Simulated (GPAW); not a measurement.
# Li K-edge XANES of LiPd (P-6m2), part 2 of 3

What does one-electron theory with a core hole give for the Li K edge of LiPd (P-6m2)?

GPAW 26.7.0; X-ray absorption from dipole matrix elements to empty bands, plane-wave PAW LDA.

So far. Step 2 (The field without a hole): The mesh shows no gap, so the system is treated as a metal and the core electron is put at the Fermi level (neutral cell). Step 3 (Spectrum without a core hole, Li atom 2): Main maxima below 24 eV (height): 2.2 eV (0.96), 3.9 eV (0.73), 7.1 eV (0.90) and 12.3 eV (1.87). A K edge sees empty p states on the absorber.

**5. Spectrum with XCH, Li atom 2**

The holes are 6.3 Å apart. In GPAW the data set carries the hole's charge, so charge=0 means a charged cell and charge=-1 a neutral one. The excited electron is kept in the cell, where it fills the lowest empty states and screens the hole. After the field has converged, empty bands are computed with the density fixed and the dipole matrix elements are summed.

Input file xas.py:

```python
import numpy as np
from ase import Atoms
from ase.parallel import parprint, paropen
from gpaw import GPAW, PW, FermiDirac, Mixer, MixerDif, setup_paths
from gpaw.test import gen
setup_paths.insert(0, '.')
gen('Li', name='fch1s', xcname='LDA', corehole=(1, 0, 1), write_xml=True)
from gpaw.mpi import world
world.barrier()

atoms = Atoms('Pd8Li8',
    cell=[[0, -4.7931042, -4.1306],
     [0, 4.7931042, -4.1306],
     [5.5346, 0, 4.1306]],
    scaled_positions=[[0.58333333, 0.91666667, 0],
     [0.08333333, 0.41666667, 0],
     [0.83333333, 0.16666667, 0.5],
     [0.45833333, 0.29166667, 0.25],
     [0.20833333, 0.04166667, 0.75],
     [0.33333333, 0.66666667, 0.5],
     [0.95833333, 0.79166667, 0.25],
     [0.70833333, 0.54166667, 0.75],
     [0, 0, 0],
     [0.5, 0.5, 0],
     [0.25, 0.25, 0.5],
     [0.875, 0.375, 0.25],
     [0.625, 0.125, 0.75],
     [0.75, 0.75, 0.5],
     [0.375, 0.875, 0.25],
     [0.125, 0.625, 0.75]],
    pbc=True)
atoms.calc = calc = GPAW(legacy_gpaw=True, mode=PW(500, force_complex_dtype=True), xc='LDA', setups={8: 'fch1s'},
    kpts={'size': (4, 4, 4), 'gamma': True}, occupations=FermiDirac(0.1),
    charge=-1, mixer=Mixer(0.1, 5, 50), maxiter=150,
    convergence={'density': 0.0001, 'eigenstates': 1e-6}, txt='scf.txt')
energy = atoms.get_potential_energy() + calc.get_reference_energy()
ef = calc.get_fermi_level()
out = dict(energy=energy, fermi=ef, forces=atoms.get_forces().tolist())
parprint(f'all-electron energy {energy:.4f} eV, Fermi level {ef:.4f} eV')
ev = np.array([[calc.get_eigenvalues(k, s) for k in range(len(calc.get_ibz_k_points()))] for s in range(calc.get_number_of_spins())])
out['homo'], out['lumo'], out['counts'] = ev[ev < ef].max(), ev[ev > ef].min(), sorted(set((ev < ef).sum((0, 2)).tolist()))
out['filled'] = (ev[:, 0] < ef).sum(1).tolist()

from ase.units import Ha
from gpaw.xas import dipole_matrix_elements
nb = int(calc.get_number_of_electrons() / 2) + 173
top, nb = nb, nb + 8 + nb // 12
nscf = calc.fixed_density(kpts={'size': (4, 4, 4), 'gamma': True}, nbands=nb,
    convergence={'bands': top, 'eigenstates': 5e-3}, maxiter=60, txt='nscf.txt')
cell = atoms.cell.array
ops = [cell.T @ U.T @ np.linalg.inv(cell.T) for U in nscf.wfs.kd.symmetry.op_scc]
E = np.arange(-6, 34, 0.1)
fwhm = np.interp(E, [4, 25], [0.9, 3.5])
Y, X, zero, highest = 0, 0, 1e9, 1e9
for spin in range(nscf.get_number_of_spins()):
    wfs = nscf.wfs
    mine = wfs.bd.get_slice()  # this rank's bands
    A = dipole_matrix_elements(wfs.setups[8])
    eps = np.zeros((wfs.kd.nibzkpts, nb))
    d = np.zeros((3, A.shape[1], wfs.kd.nibzkpts, nb), complex)
    for kpt in wfs.kpt_u:
        if kpt.s == spin and 8 in kpt.P_ani:
            eps[kpt.k, mine] = kpt.eps_n * Ha
            d[:, :, kpt.k, mine] = (kpt.weight * wfs.nspins / 2) ** 0.5 * np.inner(A, kpt.P_ani[8])
    world.sum(eps)
    world.sum(d)
    T = np.einsum('amkn,bmkn->abkn', d, d.conj()).real
    T = sum(np.einsum('ai,ijkn,bj->abkn', R, T, R) for R in ops) / len(ops)
    empty = eps > ef
    zero, highest = min(zero, eps[empty].min()), min(highest, eps[:, top - 1].min())
    lines = [(eps, T, empty)] if spin == 0 else lines + [(eps, T, empty)]
for eps, T, empty in lines:
    f = np.einsum('aakn->akn', T).reshape(3, -1)
    x = eps.ravel() - zero
    w = np.interp(x, E, fwhm) / 2.35482
    g = np.exp(-0.5 * ((E[:, None] - x) / w) ** 2) / (w * (2 * np.pi) ** 0.5)
    Y = Y + (f * empty.ravel()) @ g.T
    X = X + (f * ~empty.ravel()) @ g.T
out.update(E=E.round(2).tolist(), xas=Y.tolist(), xes=X.tolist(), zero=zero, valid=highest - zero, nk=len(eps), nb=nb)
for i in range(0, len(E), 10):
    parprint(f'{E[i]:7.2f}', *(f'{v:10.3e}' for v in Y[:, i]))
import json
with paropen('out.json', 'w') as f:
    json.dump(out, f)
```

Launch:

```sh
> OMP_NUM_THREADS=1 mpirun -n 4 gpaw python xas.py
```

Numbers of over 12 decimals in the logs are rounded to 6 here.

The log of the run:

```text
Input parameters:
  charge: -1
  convergence: {density: 0.0001,
                eigenstates: 1e-06}
  kpts: {gamma: True,
         size: (4, 4, 4)}
  maxiter: 150
  mixer: {backend: pulay,
          beta: 0.1,
          method: separate,
          nmaxold: 5,
          weight: 50}
  mode: {ecut: 500.0,
         force_complex_dtype: True,
         name: pw}
  occupations: {fixmagmom: False,
                name: fermi-dirac,
                width: 0.1}
  setups: {8: fch1s}

Initialize ...

[... PAW data sets ...]

Reference energy: -1098314.106549  # eV

Spin-paired calculation

[... convergence settings ...]
Symmetries present (total): 4
  [... symmetry matrices ...]

64 k-points: 4 x 4 x 4 Monkhorst-Pack grid + [1/8,1/8,1/8]
18 k-points in the irreducible part of the Brillouin zone
       k-points in crystal coordinates                weights
   0:     0.00000000    0.00000000    0.00000000          1/64
   1:     0.00000000    0.00000000    0.25000000          2/64
   2:     0.00000000    0.00000000    0.50000000          1/64
   3:     0.25000000   -0.25000000    0.00000000          2/64
   4:     0.25000000   -0.25000000    0.25000000          4/64
   5:     0.25000000   -0.25000000    0.50000000          2/64
   6:     0.25000000    0.00000000    0.00000000          8/64
   7:     0.25000000    0.00000000    0.50000000          8/64
   8:     0.25000000    0.25000000   -0.25000000          2/64
   9:     0.25000000    0.25000000    0.25000000          2/64
          ...
  17:     0.50000000    0.50000000    0.50000000          1/64

Wave functions: Plane wave expansion
  Cutoff energy: 500.000 eV
  Number of coefficients (min, max): 5542, 5584
  Pulay-stress correction: 0.000000 eV/Ang^3 (de/decut=0.000000)
  Using FFTW library
  Wavefunction extrapolation:
    Improved wavefunction reuse through dual PAW basis

Occupation numbers: Fermi-Dirac:
  width: 0.1000  # eV

Eigensolver
   Davidson(niter=2)

Densities:
  Coarse grid: 36*36*36 grid
  Fine grid: 72*72*72 grid
  Total Charge: 0.000000

Density mixing:
  Method: separate
  Backend: pulay
  Linear mixing parameter: 0.1
  old densities: 5
  Width of damping distribution: 1.1
  Damping of long wavelength oscillations: 50

[... Hamiltonian set-up ...]
Number of atoms: 16
Number of atomic orbitals: 128
Number of bands in calculation: 87
Number of valence electrons: 137
Bands to converge: occupied

... initialized

Initializing position-dependent things.

Density initialized from atomic densities
Creating initial wave functions:
  87 bands from LCAO basis set

                   PdLi

         Li     Li
          Pd     PLi

            PdLi   Pd
              Pd
         Li     Li
          PLi

            Pd

Atomic positions and initial magnetic moments

Positions:
   0 Pd     0.000000    1.597701   -6.195900    ( 0.0000,  0.0000,  0.0000)
   1 Pd     0.000000    1.597701   -2.065300    ( 0.0000,  0.0000,  0.0000)
   2 Pd     2.767300   -3.195403   -2.065300    ( 0.0000,  0.0000,  0.0000)
   3 Pd     1.383650   -0.798851   -2.065300    ( 0.0000,  0.0000,  0.0000)
   4 Pd     4.150950   -0.798851    2.065300    ( 0.0000,  0.0000,  0.0000)
   5 Pd     2.767300    1.597701   -2.065300    ( 0.0000,  0.0000,  0.0000)
   6 Pd     1.383650   -0.798851   -6.195900    ( 0.0000,  0.0000,  0.0000)
[...]
13 Li     2.767300    0.000000   -4.130600    ( 0.0000,  0.0000,  0.0000)
  14 Li     1.383650    2.396552   -4.130600    ( 0.0000,  0.0000,  0.0000)
  15 Li     4.150950    2.396552    0.000000    ( 0.0000,  0.0000,  0.0000)

Unit cell:
           periodic     x           y           z      points  spacing
  1. axis:    yes    0.000000   -4.793104   -4.130600    36     0.1513
  2. axis:    yes    0.000000    4.793104   -4.130600    36     0.1513
  3. axis:    yes    5.534600    0.000000    4.130600    36     0.1537

  Lengths:   6.327377   6.327377   6.906059
  Angles:  112.982884 112.982884  98.491807

Effective grid spacing dv^(1/3) = 0.1675

iter:   1  -119.816448
iter:   2   -86.415343   -0.35  -0.84
iter:   3   -76.798596   -0.05  -1.08
iter:   4   -76.292834   -1.61  -1.65
iter:   5   -76.353707   -1.68  -1.69
iter:   6   -75.848119   -1.97  -1.69
iter:   7   -75.833668   -2.28  -2.24
iter:   8   -75.857382c  -2.70  -2.56
iter:   9   -75.818132c  -3.11  -2.45
iter:  10   -75.819601c  -3.35  -3.06
iter:  11   -75.817899c  -4.24  -3.10
iter:  12   -75.817970c  -5.38  -3.55
iter:  13   -75.817894c  -5.78  -3.55
iter:  14   -75.817863c  -5.36  -3.54
iter:  15   -75.817887c  -6.38c -3.62
iter:  16   -75.817958c  -6.06c -3.61
iter:  17   -75.817892c  -5.78  -3.60
iter:  18   -75.817826c  -5.45  -3.74
iter:  19   -75.817881c  -6.07c -4.00
iter:  20   -75.817894c  -6.96c -4.58c

Converged after 20 iterations.

Dipole moment: (0.000000, -0.678716, 0.000000) |e|*Ang

Energy contributions relative to reference atoms: (reference = -1098314.106549)

Kinetic:        -15.770112
Potential:      -20.445748
External:        +0.000000
XC:             -37.906375
Entropy (-ST):   -0.183623
Local:           -1.603847
SIC:             +0.000000
--------------------------
Free energy:    -75.909705
Extrapolated:   -75.817894

Showing only first 2 kpts
 Kpt  Band  Eigenvalues  Occupancy
  0    66      5.71779    1.33000
  0    67      5.71892    1.32495
  0    68      5.73648    1.24433
  0    69      5.85142    0.68571

  1    66      4.97670    1.99939
  1    67      5.39053    1.96252
  1    68      5.79171    0.97325
[...]
Fermi level: 5.78636

No gap
No difference between direct/indirect transitions

Forces in eV/Ang:
  0 Pd    0.00000   -0.28120   -0.61229
  1 Pd    0.00000   -0.28120    0.61229
  2 Pd    0.00000    0.05430    0.00000
  3 Pd   -0.19253    0.10906    0.62338
  4 Pd    0.19253    0.10906    0.62338
  5 Pd    0.00000    0.05430    0.00000
  6 Pd   -0.19253    0.10906   -0.62338
[...]
13 Li    0.09621    0.04334    0.00000
 14 Li    0.05331    0.06895   -0.00000
 15 Li   -0.05331    0.06895   -0.00000
Scalar-relativistic atomic LDA calculation for Li (Lithium, Z=3)
Core hole in 1s state (1s occupation: 1.0)
300 radial gridpoints.
|------------------------------------------------|
|------------------------------------------------|
[... the atom generator's iteration count ...]

Energy contributions:
-------------------------
Kinetic:       +4.802428
XC:            -0.868730
Potential:     -8.792701
-------------------------
Total:         -4.859003

state      eigenvalue         ekin         rmax
-----------------------------------------------
1s^1.0 :    -3.111117     4.172383        0.342
2s^1.0 :    -0.451969     0.630045        2.146
2p^0.0 :    -0.373048     0.566752        1.896
-----------------------------------------------
(units: Bohr and Hartree)

Generating PAW setup
Kinetic energy of the core from tauc = 4.172937
Cutoffs:
rc(s)=2.000
rc(p)=2.000
rc(d)=2.000
rc(vbar)=1.800
rc(comp)=2.000
rc(nct)=2.000

Kinetic energy of the core states: 4.172383
Charge: 1.0
Core electrons: 1.0
Valence electrons: 1.0
Pseudo-core charge: 0.040575
Shape function alpha=2.500
Pseudo-electron charge 1.068451
state    eigenvalue         norm
--------------------------------
2s(1) :    -0.451969     1.027876
*s    :     0.548031
2p(0) :    -0.373048     0.945113
*p    :     0.626952
*d    :     0.000000
--------------------------------

Diagonalizing with gridspacing h=0.050

state   all-electron     PAW
-------------------------------
2s:      -0.451969    -0.451984
2p:      -0.373048    -0.373160
*d:                   -0.093511
*f:                   -0.020693
-------------------------------
<dir> UserWarning: Initial realspace grid (35,35,36) inconsistent with symmetries.
  warnings.warn(
<dir> UserWarning: Using symmetrized grid: (36,36,36).

  warnings.warn('Using symmetrized grid: ({},{},{}).\n'.format(*N_c))
<dir> UserWarning: Initial realspace grid (35,35,36) inconsistent with symmetries.
  warnings.warn(
<dir> UserWarning: Using symmetrized grid: (36,36,36).

  warnings.warn('Using symmetrized grid: ({},{},{}).\n'.format(*N_c))
<dir> UserWarning: Initial realspace grid (35,35,36) inconsistent with symmetries.
  warnings.warn(
<dir> UserWarning: Using symmetrized grid: (36,36,36).

  warnings.warn('Using symmetrized grid: ({},{},{}).\n'.format(*N_c))
<dir> UserWarning: Initial realspace grid (35,35,36) inconsistent with symmetries.
  warnings.warn(
<dir> UserWarning: Using symmetrized grid: (36,36,36).

  warnings.warn('Using symmetrized grid: ({},{},{}).\n'.format(*N_c))
all-electron energy -1098389.9244 eV, Fermi level 5.7864 eV
[...]
31.00  1.707e-03  1.698e-03  1.961e-03
  32.00  1.762e-03  1.752e-03  1.768e-03
  33.00  1.729e-03  1.711e-03  1.445e-03
```

The job ended after 4 min (4 MPI ranks of Intel Xeon Platinum 8488C (Sapphire Rapids), shared host; peak memory 0.6 GiB).

The Li K spectrum, Li atom 2, excited-electron core hole (neutral cell) (energy from the lowest empty level; intensity scaled to a mean of 1 over the first 20 eV; polarised curves are means over the symmetry-equivalent atoms):

```csv
E (eV),isotropic,ε ⊥ c,ε ∥ c
-2.0,0.00,0.00,0.00
-0.5,0.09,0.10,0.05
1.0,1.32,1.63,0.71
2.5,0.88,0.83,0.96
4.0,0.79,0.83,0.72
5.5,0.87,0.98,0.65
7.0,1.32,1.34,1.26
8.5,1.36,1.31,1.45
10.0,1.61,1.54,1.76
11.5,1.48,1.48,1.50
13.0,0.90,0.75,1.20
14.5,0.80,0.80,0.82
16.0,0.66,0.63,0.71
17.5,0.63,0.68,0.51
19.0,0.65,0.74,0.48
20.5,0.58,0.63,0.48
22.0,0.49,0.53,0.43
23.5,0.45,0.47,0.42
25.0,0.47,0.44,0.52
26.5,0.50,0.44,0.63
28.0,0.53,0.47,0.65
29.5,0.58,0.53,0.67
31.0,0.63,0.60,0.69
```

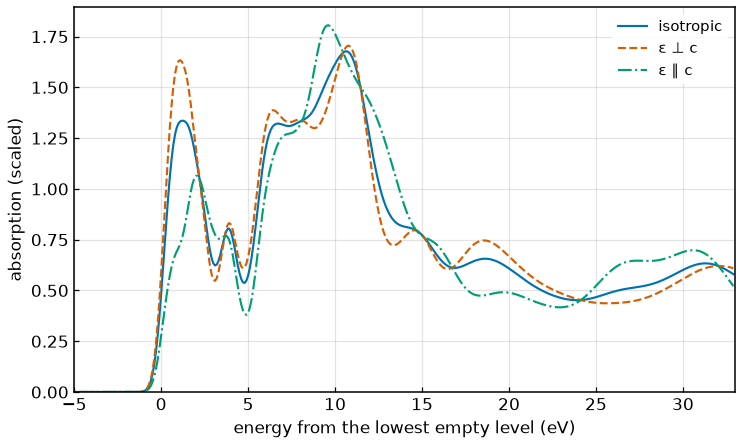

The Li K edge, Li atom 2, excited-electron core hole (neutral cell): main maxima at 1.2, 3.9 and 10.6 eV.

Main maxima below 24 eV (height): 1.2 eV (1.34), 3.9 eV (0.80), 10.6 eV (1.68) and 18.6 eV (0.66). 

The total-energy difference is 56.31 eV. One term is added: -3.34 eV, since the hole is spin-paired here and a spin-polarised one costs that much less in the free atom (computed apart). The photon energy is then 52.97 eV. The tabulated edge of the element is 54.7 eV. The functional leaves an error in such absolute values: in the free atom LDA prices this hole 1.0 eV below PBE (computed apart), and PBE is itself good to a few eV.

**6. Supercell without a hole, the energy reference**

The mesh changes for the next run, so it gets a reference energy of its own.

Input file scf.py:

```python
import numpy as np
from ase import Atoms
from ase.parallel import parprint, paropen
from gpaw import GPAW, PW, FermiDirac, Mixer, MixerDif, setup_paths
from gpaw.test import gen
setup_paths.insert(0, '.')
gen('Li', name='nch1s', xcname='LDA', corehole=(1, 0, 0), write_xml=True)
from gpaw.mpi import world
world.barrier()

atoms = Atoms('Pd8Li8',
    cell=[[0, -4.7931042, -4.1306],
     [0, 4.7931042, -4.1306],
     [5.5346, 0, 4.1306]],
    scaled_positions=[[0.58333333, 0.91666667, 0],
     [0.08333333, 0.41666667, 0],
     [0.83333333, 0.16666667, 0.5],
     [0.45833333, 0.29166667, 0.25],
     [0.20833333, 0.04166667, 0.75],
     [0.33333333, 0.66666667, 0.5],
     [0.95833333, 0.79166667, 0.25],
     [0.70833333, 0.54166667, 0.75],
     [0, 0, 0],
     [0.5, 0.5, 0],
     [0.25, 0.25, 0.5],
     [0.875, 0.375, 0.25],
     [0.625, 0.125, 0.75],
     [0.75, 0.75, 0.5],
     [0.375, 0.875, 0.25],
     [0.125, 0.625, 0.75]],
    pbc=True)
atoms.calc = calc = GPAW(legacy_gpaw=True, mode=PW(500, force_complex_dtype=True), xc='LDA', setups={8: 'nch1s'},
    kpts={'size': (3, 3, 3), 'gamma': True}, occupations=FermiDirac(0.1),
    charge=0, mixer=Mixer(0.1, 5, 50), maxiter=150,
    convergence={'density': 0.0001, 'eigenstates': 1e-6}, txt='scf.txt')
energy = atoms.get_potential_energy() + calc.get_reference_energy()
ef = calc.get_fermi_level()
out = dict(energy=energy, fermi=ef, forces=atoms.get_forces().tolist())
parprint(f'all-electron energy {energy:.4f} eV, Fermi level {ef:.4f} eV')
ev = np.array([[calc.get_eigenvalues(k, s) for k in range(len(calc.get_ibz_k_points()))] for s in range(calc.get_number_of_spins())])
out['homo'], out['lumo'], out['counts'] = ev[ev < ef].max(), ev[ev > ef].min(), sorted(set((ev < ef).sum((0, 2)).tolist()))
out['filled'] = (ev[:, 0] < ef).sum(1).tolist()
import json
with paropen('out.json', 'w') as f:
    json.dump(out, f)
```

Launch:

```sh
> OMP_NUM_THREADS=1 mpirun -n 4 gpaw python scf.py
```

The log of the run:

```text
Input parameters:
  convergence: {density: 0.0001,
                eigenstates: 1e-06}
  kpts: {gamma: True,
         size: (3, 3, 3)}
  maxiter: 150
  mixer: {backend: pulay,
          beta: 0.1,
          method: separate,
          nmaxold: 5,
          weight: 50}
  mode: {ecut: 500.0,
         force_complex_dtype: True,
         name: pw}
  occupations: {fixmagmom: False,
                name: fermi-dirac,
[...]
<dir> UserWarning: Initial realspace grid (35,35,36) inconsistent with symmetries.
  warnings.warn(
<dir> UserWarning: Using symmetrized grid: (36,36,36).

  warnings.warn('Using symmetrized grid: ({},{},{}).\n'.format(*N_c))
<dir> UserWarning: Initial realspace grid (35,35,36) inconsistent with symmetries.
  warnings.warn(
<dir> UserWarning: Using symmetrized grid: (36,36,36).

  warnings.warn('Using symmetrized grid: ({},{},{}).\n'.format(*N_c))
all-electron energy -1098446.2873 eV, Fermi level 5.6927 eV
[key lines of the parts left out:]
Converged after 15 iterations.
Dipole moment: (-0.000000, -0.682842, -0.000000) |e|*Ang
Free energy:    -64.862129
Fermi level: 5.69268
```

Run time: 61 s. Hardware: 4 MPI ranks; peak memory 0.34 GiB; 4 min of CPU time.

Reference energy: -1098446.287 eV with the cores included.

(Continued in part 3 of 3.)

[Banner, clock and machine lines of the logs are left out without a mark of their own.]

[Logs are printed without paths, hosts, clocks, repeated set-up lines and the standing remarks that a program may print on its own settings, such as how far it seeks lower states.]

[Hosts, paths, dates, database ids (printed as entryN), source tags and the programs' standing remarks are cut or masked in the printed files.]

[Lists of maxima count a maximum above −3 eV only where it reaches 4 % of the highest in the window and stands out from its surroundings by 2 % of it (1.5 % where it reaches 55 %); shoulders and weaker maxima are passed over, and of the rest the first, up to two pre-edge ones and the few strongest are named.]
